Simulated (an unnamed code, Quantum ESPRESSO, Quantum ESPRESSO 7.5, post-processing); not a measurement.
# Charging Mg(0001), 4 layers

Wanted: the capacitance of Mg(0001), 4 layers by the effective screening medium.

Method: plane-wave DFT, PBE, GBRV ultrasoft pseudopotentials (geometry by the unnamed code with PAW datasets; geometry under PBE), in Quantum ESPRESSO 7.5.

**Measured values to reproduce.**

For Mg (polycrystalline sample, no single face), “Anisotropic work function of elemental crystals” (2019, arxiv:1902.07811) quotes earlier work: work function, loosely compared (polycrystalline sample, no single face) 3.66 eV.

Report form: the programs' logs are mostly left out.

## Step 1: Starting point

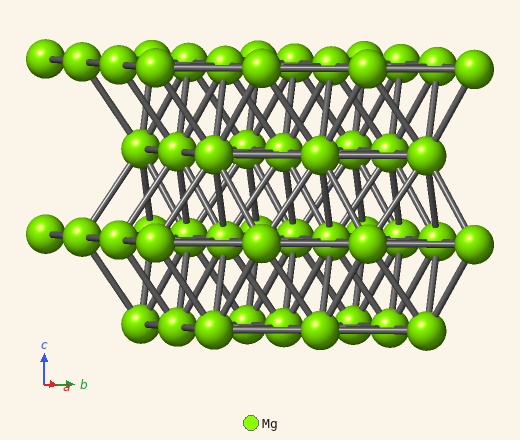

Start, viewed from the side, with the c axis up; magnesium green. 3×3×1 cells are drawn. Some periodic images of atoms are drawn too.

The cell holds 4 atoms: 4 Mg. Its edges and angles: a = 3.210 Å, b = 3.210 Å, c = 22.820 Å, α = 90.0°, β = 90.0°, γ = 60.0°. It derives from Mg. Vacuum lies along c.

## Step 2: Relaxation with the unnamed code

A relaxation in the unnamed code fixes the structure of this slab for the runs on it.

File input.yaml:

```yaml
crystal:
  lattice:
    - [3.21, 0.0, 0.0]
    - [1.605, 2.7799415461, 0.0]
    - [0.0, 0.0, 22.81956]
  atoms:
    - { symbol: Mg, position: [0.6666666667, 0.6666666667, 0.3286654081] }
    - { symbol: Mg, position: [0.0, 0.0, 0.4428884694] }
    - { symbol: Mg, position: [0.6666666667, 0.6666666667, 0.5571115306] }
    - { symbol: Mg, position: [0.0, 0.0, 0.6713345919] }
kpoints:
  mp_grid: { grid: [12, 12, 1] }
hamiltonian:
  xc: pbe
scf:
  occupations: { method: fermi_dirac, width: 0.1 }
  convergence: { dr2_threshold: 1.0e-08 }
efield:
  axis: 3
  dipole_correction: true
  ramp_position: 0.97
  ramp_width: 0.04
relax:
  f_tol: 0.01
  constraints: [{ sites: [0, 1] }]
output:
  write_potential: true
  write_density: true
  volumetric_format: npy
```

On the command line:

```
$ dft run input.yaml --threads 8 --pin off --max-ram 16384MiB --backend cpu --events-out ev --progress --plain --runs-dir out
```

Elapsed: 2.5 s, on 8 threads of Arm Neoverse V1, shared host; peak memory 0.57 GiB; 17 s of CPU time.

The steps of the relaxation:

```tsv
step	energy less that of the first step (eV)	largest force component (eV/Å)
1	0.0000	0.0442
2	-0.0007	0.0154
3	-0.0008	0.0007
```

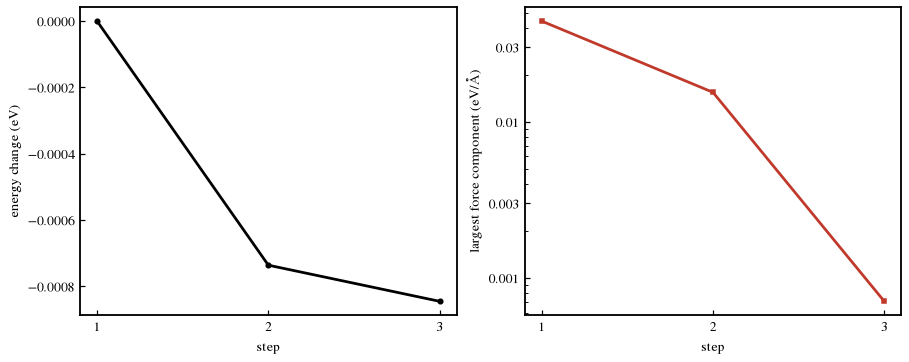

Energy and largest force along the relaxation.

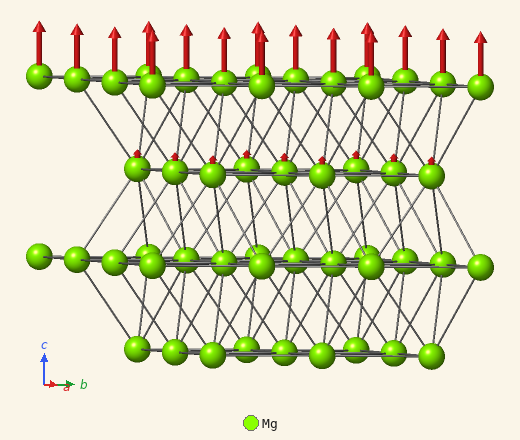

Displacements in the relaxation, exaggerated; the longest in the cell stands for 0.05 Å. 3×3×1 cells are drawn. Some periodic images of atoms are drawn too.

The atoms that moved most (Å):

```tsv
atom	dx	dy	dz	length
Mg4	0.000	0.000	0.045	0.045
Mg3	0.000	0.000	0.009	0.009
```

Final coordinates:

```xyz
4
Lattice="3.2100 0.0000 0.0000 1.6050 2.7799 0.0000 0.0000 0.0000 22.8196" Properties=species:S:1:pos:R:3
Mg    3.2100    1.8533    7.5000
Mg    0.0000    0.0000   10.1065
Mg    3.2100    1.8533   12.7217
Mg    0.0000    0.0000   15.3646
```

 Held were the atoms numbered 1 and 2; the forces quoted are those on the free ones.

Numbers from this step:

| Quantity | Value |
| --- | --- |
| free energy | -7694.6148 eV |
| energy at zero smearing | -7694.5792 eV |
| smearing term TS | 0.07108 eV |
| Fermi energy | 0.5331 eV |
| symmetry operations | 6 |
| work function of the upper face | 3.785 eV |
| work function of the lower face | 3.792 eV |
| dipole along the normal | 3.37e-4 e·Å |

## Step 3: Self-consistent run: charge -0.0268 e

ESM with bc3 puts vacuum below and a metal electrode at the cell's upper end, z = c/2, which holds the counter charge and sets the zero of potential. tot_charge counts missing electrons, so a negative value adds electrons. The energies and forces that the log prints for charged cells are not used here.

Level of this step: plane-wave DFT, PBE, GBRV ultrasoft pseudopotentials (Quantum ESPRESSO 7.5).

File q0.in:

```
&control
  prefix = 'q0'
  outdir = './out'
  pseudo_dir = './pseudo'
  calculation = 'scf'
  tprnfor = .true.
/
&system
  ibrav = 0
  nat = 4
  ntyp = 1
  ecutwfc = 40
  ecutrho = 200
  occupations = 'smearing'
  smearing = 'mv'
  degauss = 0.02
  assume_isolated = 'esm'
  esm_bc = 'bc3'
  tot_charge = -0.0268
/
&electrons
  conv_thr = 1e-08
  mixing_beta = 0.4
  electron_maxstep = 120
  mixing_mode = 'local-TF'
/
ATOMIC_SPECIES
  Mg  24.3050  mg_pbe_v1.4.uspp.F.UPF
CELL_PARAMETERS angstrom
  3.20999999997226 0.00000000000000 0.00000000000000
  1.60499999998613 2.77994154612402 0.00000000000000
  0.00000000000000 0.00000000000000 22.81956000000000
ATOMIC_POSITIONS crystal
  Mg  0.666666666667 0.666666666667 -0.106588784706
  Mg  0.000000000000 0.000000000000 0.007634276594
  Mg  0.666666666667 0.666666666667 0.122238692626
  Mg  0.000000000000 0.000000000000 0.238054947945
K_POINTS automatic
  12 12 1 0 0 0
```

On the command line:

```
$ OMP_NUM_THREADS=1 mpirun -n 8 pw.x -nk 8 -in q0.in > q0.out
```

Read from the output:

```
Fermi energy                                                   : -1.648 eV
vacuum line at the lower end of the cell, over the Fermi level : 3.794 eV
slope of the potential above                                   : -0.5411 eV/Å
vacuum line at the upper end of the cell, over the Fermi level : 1.649 eV
```

The potential energy, planar mean oscillates, so the rows of the table below give means over windows of 2.63 Å about each position, cut where the curve ends. Its maxima inside the range that stand out by 2 % of the span (Å: eV): -1.1: 0.984, 1.5: 1.04, 4.1: 1.10, 7.9: 3.31. Its minima: -2.4: -10.9, 0.2: -10.7, 2.7: -10.8, 5.5: -10.9.

Electrostatic potential energy of an electron; zero at the Fermi level. The potential energy, planar mean by z; means over each step:

```tsv
z (Å)	potential energy, planar mean (eV)
-10.10	3.79
-7.47	3.79
-4.84	3.25
-2.21	-3.75
0.42	-3.67
3.05	-3.66
5.68	-3.56
8.31	3.05
10.94	2.16
```

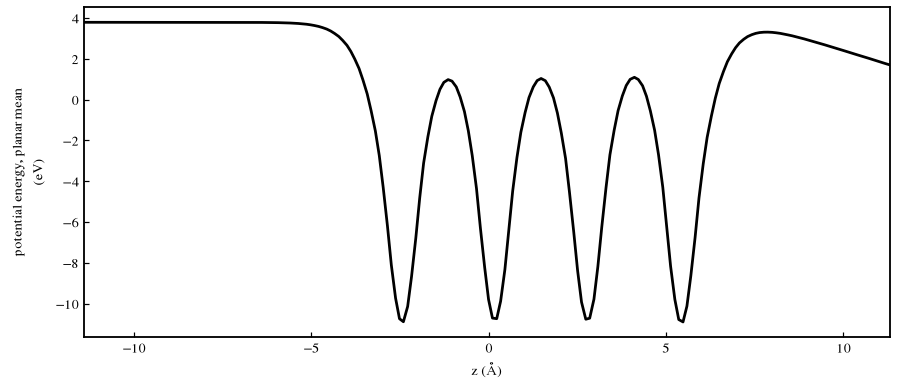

Potential energy, planar mean, plotted against z.

The run needed 21 iterations to bring the estimated error under 1e-08 Ry.

Inside the slab this potential holds the local part of the pseudopotentials, which can be repulsive at the nuclei; only its value in the vacuum has a meaning of its own.

Gauss's law asks for a slope of 180.95 q/A = -0.543 eV/Å in the gap; the run gives -0.541.

## Step 4: SCF with pw.x: charge -0.0134 e

The charge is stepped; where the run before has converged, its density is the start.

q1.in, as its differences from the input of step 3:

```diff
@@ -1,3 +1,3 @@
 &control
-  prefix = 'q0'
+  prefix = 'q1'
   outdir = './out'
@@ -18,3 +18,3 @@
   esm_bc = 'bc3'
-  tot_charge = -0.0268
+  tot_charge = -0.0134
 /
@@ -25,2 +25,3 @@
   mixing_mode = 'local-TF'
+  startingpot = 'file'
 /
```

On the command line:

```
$ cp -r out/q0.save out/q1.save
$ OMP_NUM_THREADS=1 mpirun -n 8 pw.x -nk 8 -in q1.in > q1.out
```

Numbers from this step:

* Fermi energy: -2.695 eV
* vacuum line at the lower end of the cell, over the Fermi level: 3.789 eV
* slope of the potential above: -0.2705 eV/Å
* vacuum line at the upper end of the cell, over the Fermi level: 2.696 eV

The electrode's potential over the Fermi level goes from 1.649 to 2.696 eV, the far face's from 3.794 to 3.789 eV.

## Step 5: Self-consistent run

q2.in, as its differences from the input of step 4:

```diff
@@ -1,3 +1,3 @@
 &control
-  prefix = 'q1'
+  prefix = 'q2'
   outdir = './out'
@@ -18,3 +18,3 @@
   esm_bc = 'bc3'
-  tot_charge = -0.0134
+  tot_charge = 0.0
 /
```

On the command line:

```
$ cp -r out/q1.save out/q2.save
$ OMP_NUM_THREADS=1 mpirun -n 8 pw.x -nk 8 -in q2.in > q2.out
```

Numbers from this step:

| Property | Result |
| --- | --- |
| Fermi energy | -3.778 eV |
| vacuum line at the lower end of the cell, over the Fermi level | 3.784 eV |
| slope of the potential above | 4.59e-4 eV/Å |
| vacuum line at the upper end of the cell, over the Fermi level | 3.778 eV |

The run needed 21 iterations to bring the estimated error under 1e-08 Ry.

The electrode's potential over the Fermi level goes from 2.696 to 3.778 eV, the far face's from 3.789 to 3.784 eV.

## Step 6: Ground state: charge 0.0134 e

q3.in, as its differences from the input of step 5:

```diff
@@ -1,3 +1,3 @@
 &control
-  prefix = 'q2'
+  prefix = 'q3'
   outdir = './out'
@@ -18,3 +18,3 @@
   esm_bc = 'bc3'
-  tot_charge = 0.0
+  tot_charge = 0.0134
 /
```

On the command line:

```
$ cp -r out/q2.save out/q3.save
$ OMP_NUM_THREADS=1 mpirun -n 8 pw.x -nk 8 -in q3.in > q3.out
```

This step gave:

* Fermi energy: -4.888 eV
* vacuum line at the lower end of the cell, over the Fermi level: 3.788 eV
* slope of the potential above: 0.2716 eV/Å
* vacuum line at the upper end of the cell, over the Fermi level: 4.887 eV

The electrode's potential over the Fermi level goes from 3.778 to 4.887 eV, the far face's from 3.784 to 3.788 eV.

## Step 7: Ground state: charge 0.0268 e

q4.in, as its differences from the input of step 6:

```diff
@@ -1,3 +1,3 @@
 &control
-  prefix = 'q3'
+  prefix = 'q4'
   outdir = './out'
@@ -18,3 +18,3 @@
   esm_bc = 'bc3'
-  tot_charge = 0.0134
+  tot_charge = 0.0268
 /
```

On the command line:

```
$ cp -r out/q3.save out/q4.save
$ OMP_NUM_THREADS=1 mpirun -n 8 pw.x -nk 8 -in q4.in > q4.out
```

Read from the output:

| Item | Value |
| --- | --- |
| Fermi energy | -6.021 eV |
| vacuum line at the lower end of the cell, over the Fermi level | 3.779 eV |
| slope of the potential above | 0.5429 eV/Å |
| vacuum line at the upper end of the cell, over the Fermi level | 6.020 eV |

The electrode's potential over the Fermi level goes from 4.887 to 6.020 eV, the far face's from 3.788 to 3.779 eV.

## Step 8: Self-consistent run: charge 0.0535 e

q5.in, as its differences from the input of step 7:

```diff
@@ -1,3 +1,3 @@
 &control
-  prefix = 'q4'
+  prefix = 'q5'
   outdir = './out'
@@ -18,3 +18,3 @@
   esm_bc = 'bc3'
-  tot_charge = 0.0268
+  tot_charge = 0.0535
 /
```

On the command line:

```
$ cp -r out/q4.save out/q5.save
$ OMP_NUM_THREADS=1 mpirun -n 8 pw.x -nk 8 -in q5.in > q5.out
```

This step gave:

- Fermi energy: -8.334 eV
- vacuum line at the lower end of the cell, over the Fermi level: 3.778 eV
- slope of the potential above: 1.083 eV/Å
- vacuum line at the upper end of the cell, over the Fermi level: 8.332 eV

The electrode's potential over the Fermi level goes from 6.020 to 8.332 eV, the far face's from 3.779 to 3.778 eV.

Gauss's law asks for a slope of 180.95 q/A = 1.085 eV/Å in the gap; the run gives 1.083.

Each curve counts from the Fermi level of its own run.

The potential energy (potential at -0.0268 e) oscillates, so the rows of the table below give means over windows of 2.63 Å about each position, cut where the curve ends. Its maxima inside the range that stand out by 2 % of the span (Å: eV): -1.1: 0.984, 1.5: 1.04, 4.1: 1.10, 7.9: 3.31. Its minima: -2.4: -10.9, 0.2: -10.7, 2.7: -10.8, 5.5: -10.9.

The runs together. Potential energy against z; means over each step:

```tsv
z (Å)	potential at -0.0268 e (eV)	potential at -0.0134 e (eV)	potential at 0 e (eV)	potential at 0.0134 e (eV)	potential at 0.0268 e (eV)	potential at 0.0535 e (eV)
-10.10	3.79	3.79	3.78	3.79	3.78	3.78
-7.47	3.79	3.79	3.78	3.79	3.78	3.78
-4.84	3.25	3.24	3.24	3.24	3.23	3.23
-2.21	-3.75	-3.76	-3.76	-3.76	-3.76	-3.76
0.42	-3.67	-3.68	-3.68	-3.67	-3.68	-3.68
3.05	-3.66	-3.66	-3.67	-3.67	-3.67	-3.67
5.68	-3.56	-3.56	-3.56	-3.57	-3.57	-3.56
8.31	3.05	3.31	3.58	3.88	4.19	4.87
10.94	2.16	2.95	3.78	4.63	5.51	7.31
```

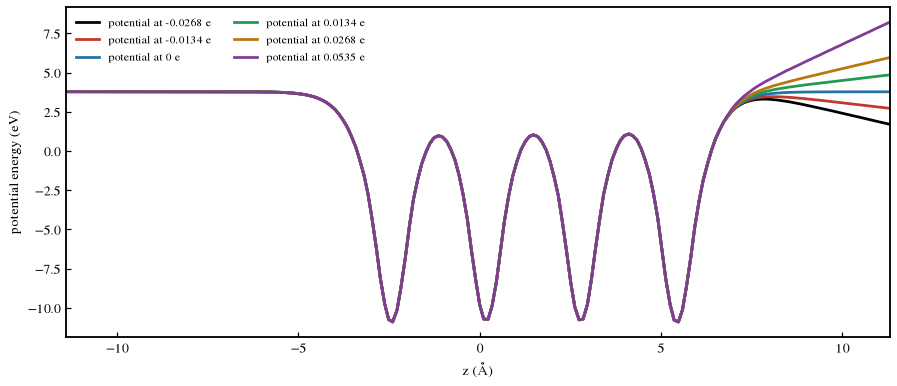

Potential energy against z.

## Step 9: Potential against charge, and the capacitance

Numbers from this step:

```
mean capacitance (straight-line fit) : 2.154 μF/cm²
effective gap ε₀/C                   : 4.110 Å
```

Electrode's potential less the Fermi level against charge of the slab:

```tsv
charge of the slab (1e13 e/cm²)	electrode's potential less the Fermi level (eV)
-3.00	1.65
-1.50	2.70
0.00	3.78
1.50	4.89
3.00	6.02
6.00	8.33
```

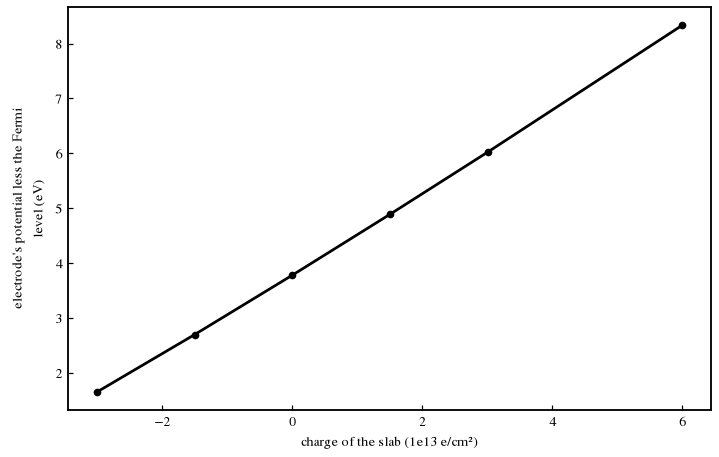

Electrode's potential less the Fermi level, plotted against charge of the slab.

The differential capacitance by charge of the slab:

```tsv
charge of the slab (1e13 e/cm²)	differential capacitance (μF/cm²)
-2.25	2.30
-0.75	2.22
0.75	2.17
2.25	2.12
4.50	2.07
```

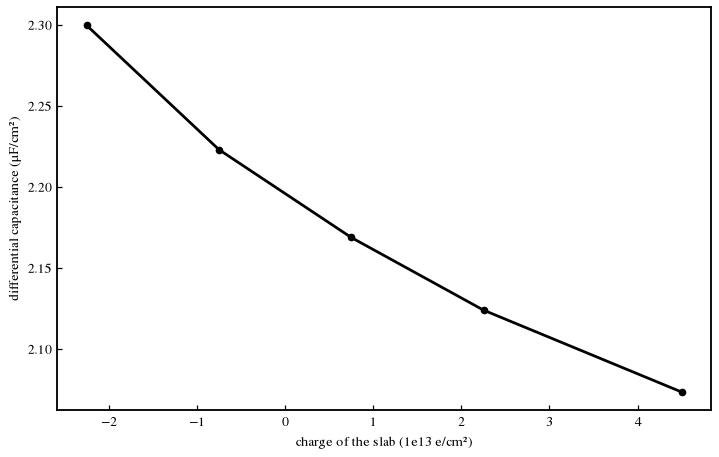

Differential capacitance against charge of the slab.

## Step 10: Self-consistent run: constant Fermi level -5.0 eV

GC-SCF turns the question round: the Fermi level is set (gcscf_mu, against the electrode) and the charge is found.

mu0.in, as its differences from the input of step 8:

```diff
@@ -1,3 +1,3 @@
 &control
-  prefix = 'q5'
+  prefix = 'mu0'
   outdir = './out'
@@ -18,10 +18,13 @@
   esm_bc = 'bc3'
-  tot_charge = 0.0535
+  lgcscf = .true.
+  gcscf_mu = -5.0
 /
 &electrons
-  conv_thr = 1e-08
-  mixing_beta = 0.4
+  conv_thr = 1e-07
+  mixing_beta = 0.1
   electron_maxstep = 120
-  mixing_mode = 'local-TF'
-  startingpot = 'file'
+  mixing_mode = 'TF'
+  diagonalization = 'rmm-davidson'
+  diago_rmm_conv = .false.
+  diago_full_acc = .true.
 /
```

On the command line:

```
$ OMP_NUM_THREADS=1 mpirun -n 8 pw.x -nk 8 -in mu0.in > mu0.out
```

Read from the output:

```
Fermi energy                                                   : -5.002 eV
vacuum line at the lower end of the cell, over the Fermi level : 3.830 eV
slope of the potential above                                   : 0.2976 eV/Å
vacuum line at the upper end of the cell, over the Fermi level : 5.002 eV
charge found by GC-SCF                                         : 0.01468 e
```

The potential energy, planar mean oscillates, so the rows of the table below give means over windows of 1 Å about each position, cut where the curve ends. Its maxima inside the range that stand out by 2 % of the span (Å: eV): -1.1: 0.994, 1.5: 1.04, 4.1: 1.09. Its minima: -2.4: -10.9, 0.2: -10.7, 2.7: -10.8, 5.5: -10.9.

Electrostatic potential energy of an electron; zero at the Fermi level. Potential energy, planar mean against z; means over each step:

```tsv
z (Å)	potential energy, planar mean (eV)
-11	3.83
-10	3.83
-9	3.83
-8	3.83
-7	3.83
-6	3.81
-5	3.67
-4	2.50
-3	-4.41
-2	-5.84
-1	0.157
0	-7.89
1	-1.70
2	-2.01
3	-7.70
4	0.301
5	-5.86
6	-4.46
7	2.51
8	3.86
9	4.27
10	4.58
11	4.85
```

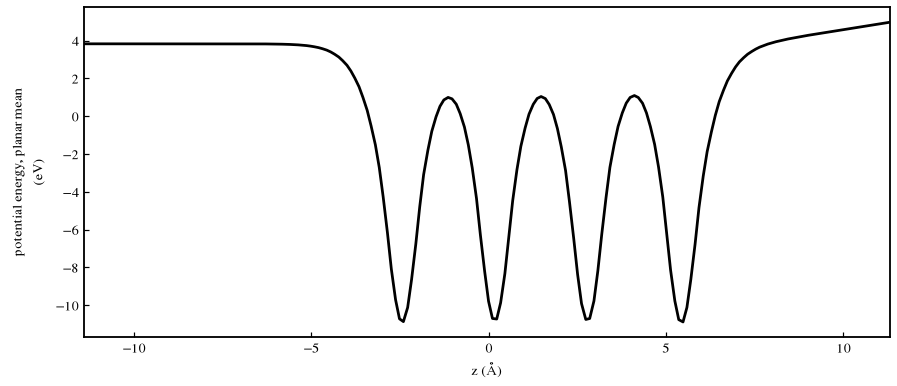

Potential energy, planar mean, plotted against z.

Gauss's law asks for a slope of 180.95 q/A = 0.298 eV/Å in the gap; the run gives 0.298.

(Continued in part 2 of 2.)

[Logs are printed without paths, hosts, clocks, repeated set-up lines and the standing remarks that a program may print on its own settings, such as how far it seeks lower states.]

[Hosts, paths, dates, database ids (printed as entryN), source tags and the programs' standing remarks are cut or masked in the printed files.]

[Maps of the electrostatic potential energy from the unnamed code leave out the sawtooth potential of an applied field or a dipole correction, so their vacuum need not be flat; planar profiles and work functions include it.]
